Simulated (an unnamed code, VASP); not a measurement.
## AlN: VASP beside the unnamed code

Aim: how closely do two programs agree when they are given the same cell, functional and k mesh?

Method: plane waves, with VASP 6.6.1 beside it; single point at PBEsol, in the unnamed code.

## 1. Set-up

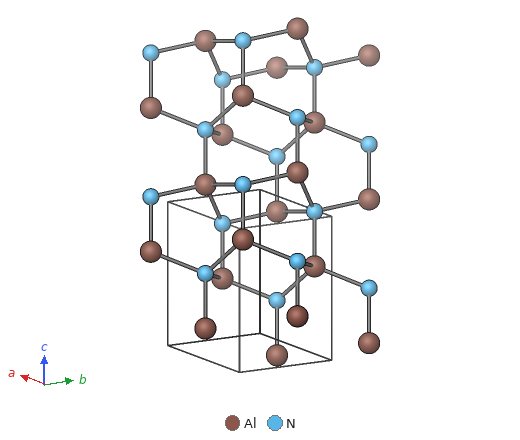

Start, viewed from a free direction; aluminium brown, nitrogen blue. 2×2×2 cells are drawn. Some periodic images of atoms are drawn too.

Coordinates:

```
Al N
1.0
     3.08100    0.00000    0.00000
    -1.54050    2.66822    0.00000
     0.00000    0.00000    5.03100
Al N
2 2
Direct
  0.33333 0.66667 0.00000
  0.66667 0.33333 0.50000
  0.33333 0.66667 0.38200
  0.66667 0.33333 0.88200
```

## 2. VASP: single point, PBEsol

A single point gives forces, pressure and levels at one fixed geometry, so differences don't come from the geometry; what else differs is listed under the comparison.

Lines of VASP's logs that name or quote its potential files are left out.

Contents of INCAR:

```
SYSTEM = AlN
PREC = Accurate
ENCUT = 520
EDIFF = 1E-05
NELM = 100
ISMEAR = 0
SIGMA = 0.05
LREAL = .FALSE.
ALGO = Normal
GGA = PS
NBANDS = 14
LORBIT = 11
LWAVE = .FALSE.
LCHARG = .FALSE.
KPAR = 8
```

Contents of POSCAR:

```
AlN
1.0
    3.0810000000      0.0000000000      0.0000000000
   -1.5405000000      2.6682242700      0.0000000000
    0.0000000000      0.0000000000      5.0310000000
Al N
2 2
Direct
    0.3333333300      0.6666666700      0.0000000000
    0.6666666700      0.3333333300      0.5000000000
    0.3333333300      0.6666666700      0.3820000000
    0.6666666700      0.3333333300      0.8820000000
```

Contents of KPOINTS:

```
Automatic mesh
0
Gamma
9 9 4
0 0 0
```

Potentials, in the order of the species: Al and N (PBE family, release 64).

On the command line:

```
> mpirun -np 8 vasp_std
```

Numbers of over 12 decimals in the logs are rounded to 6 here.

The log of the run:

```text
[banner, memory and clock lines left out]
running    8 mpi-ranks, on    1 nodes
 distrk:  each k-point on    1 cores,    8 groups
 distr:  one band on    1 cores,    1 groups

 POSCAR found type information on POSCAR AlN
 POSCAR found :  2 types and       4 ions
|                                                                             |
|           W    W    AA    RRRRR   N    N  II  N    N   GGGG   !!!           |
|           W    W   A  A   R    R  NN   N  II  NN   N  G    G  !!!           |
|           W    W  A    A  R    R  N N  N  II  N N  N  G       !!!           |
|           W WW W  AAAAAA  RRRRR   N  N N  II  N  N N  G  GGG   !            |
|           WW  WW  A    A  R   R   N   NN  II  N   NN  G    G                |
|           W    W  A    A  R    R  N    N  II  N    N   GGGG   !!!           |
|                                                                             |
|     For optimal performance we recommend to set                             |
|       NCORE = 2 up to number-of-cores-per-socket                            |
|     NCORE specifies how many cores store one orbital (NPAR=cpu/NCORE).      |
|     This setting can greatly improve the performance of VASP for DFT.       |
|     The default, NCORE=1 might be grossly inefficient on modern             |
|     multi-core architectures or massively parallel machines. Do your        |
|     Unfortunately you need to use the default for GW and RPA                |
|     calculations (for HF NCORE is supported but not extensively tested      |
|     yet).                                                                   |
|                                                                             |

|                                                                             |
|               ----> ADVICE to this user running VASP <----                  |
|                                                                             |
|     You enforced a specific xc type in the INCAR file but a different       |
|     [... a line on the potential file left out ...]
|     I HOPE YOU KNOW WHAT YOU ARE DOING!                                     |
|                                                                             |

 LDA part: xc-table for (Slater+PW92), standard interpolation
 POSCAR, INCAR and KPOINTS ok, starting setup
 FFT: planning ... GRIDC
 FFT: planning ... GRID_SOFT
 FFT: planning ... GRID
 WAVECAR not read
 entering main loop
       N       E                     dE             d eps       ncg     rms          rms(c)
DAV:   1     0.452910309192E+02    0.45291E+02   -0.74882E+03  1008   0.103E+03
DAV:   2    -0.319769144457E+02   -0.77268E+02   -0.70598E+02  1430   0.202E+02
DAV:   3    -0.357692762561E+02   -0.37924E+01   -0.37773E+01  1374   0.475E+01
DAV:   4    -0.357951558218E+02   -0.25880E-01   -0.25877E-01  1092   0.455E+00
DAV:   5    -0.357954808255E+02   -0.32500E-03   -0.32498E-03  1368   0.515E-01    0.118E+01
DAV:   6    -0.313445029930E+02    0.44510E+01   -0.11892E+01  1248   0.257E+01    0.429E+00
DAV:   7    -0.313306865529E+02    0.13816E-01   -0.71071E-01  1110   0.596E+00    0.290E+00
DAV:   8    -0.312990140262E+02    0.31673E-01   -0.81865E-02  1140   0.260E+00    0.513E-01
DAV:   9    -0.312935308926E+02    0.54831E-02   -0.18070E-02  1320   0.990E-01    0.246E-01
DAV:  10    -0.312938754666E+02   -0.34457E-03   -0.13741E-03  1140   0.266E-01    0.149E-01
DAV:  11    -0.312938058792E+02    0.69587E-04   -0.13549E-04  1326   0.905E-02    0.307E-02
DAV:  12    -0.312938051282E+02    0.75103E-06   -0.45356E-06   710   0.200E-02
   1 F= -.31293805E+02 E0= -.31293805E+02  d E =-.447676E-14
```

Parts of OUTCAR (step 2):

```text
ion  position               nearest neighbor table
   1  0.333  0.667  0.000-   4 1.88   4 1.88   4 1.88   3 1.92   2 3.08   2 3.08   2 3.08   2 3.08
                             2 3.08   2 3.08
   2  0.667  0.333  0.500-   3 1.88   3 1.88   3 1.88   4 1.92   1 3.08   1 3.08   1 3.08   1 3.08
                             1 3.08   1 3.08
   3  0.333  0.667  0.382-   2 1.88   2 1.88   2 1.88   1 1.92
   4  0.667  0.333  0.882-   1 1.88   1 1.88   1 1.88   2 1.92

  LATTYP: Found a hexagonal cell.
 ALAT       =     3.0810000000
 C/A-ratio  =     1.6329113924

 Subroutine GETGRP returns: Found 12 space group operations
 (whereof  6 operations were pure point group operations)

The static configuration has the point symmetry C_3v.
 The point group associated with its full space group is C_6v.

 Found     36 irreducible k-points:

   k-points           NKPTS =     36   k-points in BZ     NKDIM =     36   number of bands    NBANDS=     14

   dimension x,y,z NGX =    24 NGY =   24 NGZ =   40
   dimension x,y,z NGXF=    48 NGYF=   48 NGZF=   80

   ENCUT  =  520.0 eV  38.22 Ry    6.18 a.u.   5.73  5.73  9.35*2*pi/ulx,y,z

   NELECT =      16.0000    total number of electrons

 k-points in reciprocal lattice and weights: Automatic mesh
   0.00000000  0.00000000  0.00000000       0.003
   0.11111111  0.00000000  0.00000000       0.019
   0.22222222  0.00000000  0.00000000       0.019
   0.33333333  0.00000000  0.00000000       0.019
   0.44444444  0.00000000  0.00000000       0.019
   0.11111111  0.11111111  0.00000000       0.019
   0.22222222  0.11111111  0.00000000       0.037
   0.33333333  0.11111111  0.00000000       0.037
   0.44444444  0.11111111  0.00000000       0.019
[...]
0.33333333  0.22222222  0.50000000       0.037
   0.33333333  0.33333333  0.50000000       0.006

 average (electrostatic) potential at core
       1 -71.2275       2 -71.2275       3 -59.8915       4 -59.8915

 E-fermi :   6.3355

 k-point     1 :       0.0000    0.0000    0.0000
  band No.  band energies     occupation
    ...
      4       5.3590      2.00000
      5       5.3590      2.00000
      6       5.9606      2.00000
      7       5.9606      2.00000
      8       6.0921      2.00000
      9      10.3514      0.00000
     10      13.0059      0.00000
     11      16.6482      0.00000
     12      17.4557      0.00000
     13      17.4557      0.00000
    ...

 k-point     2 :       0.1111    0.0000    0.0000
  band No.  band energies     occupation
    ...
      4       4.6321      2.00000
      5       5.1581      2.00000
      6       5.2679      2.00000
      7       5.9278      2.00000
      8       6.0291      2.00000
      9      11.0277      0.00000
     10      13.6205      0.00000
     11      15.9961      0.00000
     12      16.4616      0.00000
     13      17.9152      0.00000
    ...

 k-point     3 :       0.2222    0.0000    0.0000
  band No.  band energies     occupation
    ...
      4       3.0814      2.00000
      5       3.9750      2.00000
      6       4.7460      2.00000
      7       5.7848      2.00000
      8       5.7899      2.00000
      9      12.1163      0.00000
     10      14.0230      0.00000
     11      14.4201      0.00000
     12      16.1179      0.00000
     13      17.9062      0.00000
    ...

  Total        1.4056357      1.4056357     -0.7550030      0.0000000      0.0000000      0.0000000
  in kB       54.4521472     54.4521472    -29.2476447      0.0000000      0.0000000      0.0000000
  external PRESSURE =      26.5522166 kB  Pullay stress =       0.0000000 kB

  energy-cutoff  :      520.00
  volume of cell :       41.36
      direct lattice vectors                 reciprocal lattice vectors
     3.081000000  0.000000000  0.000000000     0.324569945  0.187390545  0.000000000
    -1.540500000  2.668224270  0.000000000     0.000000000  0.374781090  0.000000000
     0.000000000  0.000000000  5.031000000     0.000000000  0.000000000  0.198767641

 POSITION                                       TOTAL-FORCE (eV/Angst)
 -----------------------------------------------------------------------------------
     -0.00000      1.77882      0.00000         0.000000      0.000000      0.231529
      1.54050      0.88941      2.51550        -0.000000      0.000000      0.231529
     -0.00000      1.77882      1.92184        -0.000000      0.000000     -0.231529
      1.54050      0.88941      4.43734         0.000000     -0.000000     -0.231529
 -----------------------------------------------------------------------------------
    total drift:                               -0.000008      0.000005     -0.000293

  FREE ENERGIE OF THE ION-ELECTRON SYSTEM (eV)
  ---------------------------------------------------
  free  energy   TOTEN  =       -31.2938051282 eV

  energy  without entropy=      -31.2938051282  energy(sigma->0) =      -31.29380513

 total charge
# of ion       s       p       d       tot
------------------------------------------
    1        0.371   0.449   0.000   0.820
    2        0.371   0.449   0.000   0.820
    3        1.218   2.636   0.000   3.854
    4        1.218   2.636   0.000   3.854
--------------------------------------------------
tot          3.179   6.169   0.000   9.348

[... 3 further parts left out ...]
```

The run ends at a pressure of 2.66 GPa, with forces up to 0.23 eV/Å.

## 3. The unnamed code: single point, PBEsol

The unnamed code runs on its default PAW (the set named soft_2) files.

The same cell, functional, mesh and smearing now go to the unnamed code, which takes its cutoff from its data sets.

Contents of input.yaml:

```yaml
crystal:
  lattice:
    - [3.081, 0.0, 0.0]
    - [-1.5405, 2.66822427, 0.0]
    - [0.0, 0.0, 5.031]
  atoms:
    - { symbol: Al, position: [0.33333333, 0.66666667, 0.0] }
    - { symbol: Al, position: [0.66666667, 0.33333333, 0.5] }
    - { symbol: "N", position: [0.33333333, 0.66666667, 0.382] }
    - { symbol: "N", position: [0.66666667, 0.33333333, 0.882] }
hamiltonian:
  xc: pbesol
  pseudopotentials: { kind: paw }
kpoints:
  mp_grid: { grid: [9, 9, 4] }
scf:
  occupations: { method: gaussian, width: 0.05 }
  n_extra_bands: 5
output:
  forces: true
  stress: true
  eigenvalues: true
```

On the command line:

```
> dft run input.yaml --threads 2 --pin off --max-ram 4608MiB --backend cpu --events-out ev --progress --plain --runs-dir out
```

The log of the run:

```text
scf.n_extra_bands = 5 over 8 filled bands (N_el = 16.0): the run solves 13 bands
Engine: dft, aarch64-unknown-linux-gnu
Pseudopotentials: kind: paw
Pseudopotential: Al, paw, valence charge 3, recommended cutoff 420 eV (normal), Al.paw
Pseudopotential: N, paw, valence charge 5, recommended cutoff 420 eV (normal), N.paw
Functional definition: PBEsol
  exchange = pbesol_x
  correlation = pbesol_c
Crystal: 4 atoms, lattice volume = 41.359 Å³
Basis set: ecut = 420 eV, 785 PW (Γ), exchange–correlation on 48×48×72 points (8 copies of the dense FFT grid, shifted against one another)
Bands: 13, of which v1, the nominal top of the filled ones, is band 8 counted from 1 (7 counted from 0)
Symmetry: 12 space group operations
Space group: P63mc (ITA 186), of the structure as read, at distance tolerance 3.5e-5 Å
k-points: 36 of 324 (time reversal used)
Non-local potential: Al, projectors of the file, l = 0: 2, l = 1: 2, l = 2: 1
Non-local potential: N, projectors of the file, l = 0: 2, l = 1: 2, l = 2: 1
PAW form: soft (Blöchl's): semilocal exchange-correlation on the pseudo side does not see the compensation charge
PAW frozen core: Al, regenerated for the run's functional, and the local potential with it (the file was generated under x = pbe(κ = 0.804, μ = 0.219515), c = pbe(β = 0.066725))
PAW frozen core: N, regenerated for the run's functional, and the local potential with it (the file was generated under x = pbe(κ = 0.804, μ = 0.219515), c = pbe(β = 0.066725))
PAW one-centre angular grid: Al, 110 points (default); XC on 64 Gauss nodes
PAW one-centre angular grid: N, 110 points (default); XC on 64 Gauss nodes
Initial density: superposition of atomic densities (neutral atoms: chi_scale 0, normalization atom), corrected by the library's trained network
Initial wavefunctions: pseudopotential atomic-orbital guess
Functional: x = pbesol(κ = 0.804, μ = 0.123457), c = pbesol(β = 0.046)
SCF iter   1: F=—  HF=-1811.912407 eV  |F-HF|=—  |Δ(HF+E_count)|=         —  Δρ=1.05e-2  dr2=4.80e-2  ethr=1.77e-3  ⟨swp⟩=5.4  Hψ=2979  notcnv=0
preconditioner: auto → none  [insulator: Δε(μ)=4.161 eV  Ē_g=13.712 eV  σ=0.050 eV  W_gap=1.00  n_scr=2 (ndim 8)  ℏωp=23.1 eV  f_vac=0.000  D(μ)=0.00/eV (n_scr^D=0)  ε∞_Penn≈3.8]
SCF iter   2: F=—  HF=-1811.898917 eV  |F-HF|=—  |Δ(HF+E_count)|=   1.35e-2  Δρ=1.76e-3  dr2=1.54e-3  ethr=3.00e-4  ⟨swp⟩=2.9  Hψ=1054  notcnv=0  defer=31
SCF iter   3: F=—  HF=-1811.898545 eV  |F-HF|=—  |Δ(HF+E_count)|=   3.71e-4  Δρ=4.69e-4  dr2=4.73e-5  ethr=9.61e-6  ⟨swp⟩=2.5  Hψ=701  notcnv=0  defer=33
SCF iter   4: F=—  HF=-1811.898394 eV  |F-HF|=—  |Δ(HF+E_count)|=   1.51e-4  Δρ=1.55e-5  dr2=3.40e-8  ethr=6.25e-10  ⟨swp⟩=7.4  Hψ=2998  notcnv=0
iter 5 did not close the SCF: its close was put off for the readings that it lacked (scf_convergence_deferred on its scf_iter line)
SCF iter   5: F=-1811.898394 eV  HF=-1811.898394 eV  |F-HF|=6.51e-10  |Δ(HF+E_count)|=   1.65e-8  Δρ=2.45e-6  dr2=7.93e-10  ethr=2.12e-10  ⟨swp⟩=1.9  Hψ=569  notcnv=0
SCF iter   6: F=-1811.898394 eV  HF=-1811.898394 eV  |F-HF|=2.05e-12  |Δ(HF+E_count)|=  7.65e-10  Δρ=1.63e-7  dr2=6.84e-12  ethr=4.96e-12  ⟨swp⟩=1.1  Hψ=1361  notcnv=0
SCF 1 converged in 6 iterations: F = -1811.898394 eV  dr2 = 6.84e-12
  greatest PAW one-centre occupation: 0.786 electrons in one spin orbital (limit 2), on the N atom at site 3 (counted from 0), in its partial waves of l = 0
SCF converged after 6 iterations
Free energy (F): -1811.898394 eV
Harris-Foulkes:  -1811.898394 eV  (|F-HF|=2.05e-12)
Internal energy: -1811.898394 eV  (E = F + TS)
E sigma→0 (E₀):  -1811.898394 eV
Fermi energy:    9.215763 eV
--- Per-component energies (eV) ---
  E_band       = 30.095047
  E_kinetic    = 318.573978
  E_local      = -444.021992  (includes V_loc(G=0)·N_el)
  E_nonlocal   = 111.551993
  E_hartree    = 153.048529
  E_xc         = -201.693857
  E_vxc        = -215.322045  (∫ρ·V_xc dr)
  E_paw        = -1155.668611  (= ΣΔE_a)
  E_vpaw       = -46.784135  (= ΣTr[D̂ρ^β])
  E_aug_tail   = 0.000188  (compensation charges beyond the density's cutoff)
  E_ewald      = -593.783097
  E_core_change = 0.094476  (= ΣΔE_core)
  E_smearing   = -0.000000  (= −TS)
  E_closure    = 0.000000  (closes the sum)
  Σ components = -1811.898394   (vs F -1811.898394, Δ=0.00e0)
--- Forces (eV/Å), atoms counted from 1 ---
  atom   1  Al     0.00000000    -0.00000000     0.22824124
  atom   2  Al     0.00000000     0.00000000     0.22824124
  atom   3  N     -0.00000000     0.00000000    -0.22824088
  atom   4  N      0.00000000    -0.00000000    -0.22824088
  max |Σ_I F_I| component: 7.23e-7 eV/Å
--- Stress (GPa, compression-positive) ---
        5.457805       0.000000       0.000000
        0.000000       5.457805       0.000000
        0.000000       0.000000      -2.803766
  P = ⅓ Tr σ = 2.7039 GPa (27.039 kbar)
--- Band table (eV; the first three rows and the last of 36) ---
  k-point 0: bands = [... 4 lower, 6.3602, 6.9615, 6.9615, 7.0951, 11.3364, 13.9996, 17.6449, 18.4525, ... 1 higher]
  k-point 1: bands = [... 4 lower, 6.4437, 6.4437, 6.8687, 6.8687, 12.3310, 14.0907, 17.3203, 18.4293, ... 1 higher]
  k-point 2: bands = [... 4 lower, 6.6518, 6.6518, 6.6518, 6.6518, 13.6964, 13.6964, 17.3716, 17.3716, ... 1 higher]
  k-point 35: bands = [... 4 lower, 3.1939, 3.1939, 6.2978, 6.2978, 14.3924, 14.3924, 14.8132, 14.8132, ... 1 higher]
```

Run time: 3.9 s. Hardware: 2 threads of Arm Neoverse N1, shared host; peak memory 0.29 GiB; 4.3 s of CPU time.

In the SCF lines HF is the Harris–Foulkes energy and dr2 the Hartree energy of the density residual, in eV; the loop may stop once dr2 is under the threshold and the program's other checks hold. Hψ counts applications of the Hamiltonian.

The run ends at a pressure of 2.70 GPa, with forces up to 0.23 eV/Å.

## 4. Comparison

Known differences besides the PAW data sets themselves: the cutoff is 420 eV in the unnamed code and 520 eV in VASP; the unnamed code makes its cores anew for this functional, VASP keeps those of its PBE data sets; VASP leaves aspherical gradient terms in its spheres out (LASPH is not set), the unnamed code keeps them. Total energies have different zeros and are not compared.

Compared:

| quantity | unnamed code | VASP | difference |
| --- | --- | --- | --- |
| pressure (GPa) | 2.70 | 2.66 | +0.05 |
| gap on the k mesh (eV) | 4.241 | 4.259 | -0.018 |

Forces (eV/Å; atoms numbered as in POSCAR):

| atom | unnamed code x, y, z | VASP x, y, z |
| --- | --- | --- |
| Al1 | 0.000, 0.000, 0.228 | 0.000, 0.000, 0.232 |
| Al2 | 0.000, 0.000, 0.228 | 0.000, 0.000, 0.232 |
| N3 | 0.000, 0.000, -0.228 | 0.000, 0.000, -0.232 |
| N4 | 0.000, 0.000, -0.228 | 0.000, 0.000, -0.232 |

The forces differ by 1.9 meV/Å r.m.s., which is 1.4 % of the r.m.s. force of 0.13 eV/Å (both taken over all components). The unnamed code's pressure holds a Pulay correction of 0.52 GPa; VASP's holds none.

## 5. Looking for the cause

An all-electron run, which needs no data sets, serves as referee.

| run | r.m.s. force difference (meV/Å) |
| --- | --- |
| as above | 1.9 |
| unnamed code's all-electron LAPW method | 1.8 |

The further unnamed-code run took 36 s on 2 threads of Arm Neoverse N1, shared host.

## 6. Summary of results

| Quantity | Value |
| --- | --- |
| r.m.s. force difference (single point, PBEsol) | 1.9 meV/Å |

**Reading.** The r.m.s. force difference is 1.9 meV/Å (single point, PBEsol), within the 12 meV/Å picked in this series as the mark of a large difference. For single point, PBEsol: no further run halves the r.m.s. force difference; only the unnamed code's side was varied. The all-electron run, which needs no data set, lies 1.8 meV/Å from VASP, against 1.9 for the unnamed code's PAW result. How closely two codes agree says nothing of how well the functional describes the real material.

[Lines on the potential files, build, host, timing and source positions are cut from VASP's logs without a mark.]

[Logs are printed without paths, hosts, clocks, repeated set-up lines and the standing remarks that a program may print on its own settings, such as how far it seeks lower states.]

[Hosts, paths, dates, database ids (printed as entryN), source tags and the programs' standing remarks are cut or masked in the printed files.]
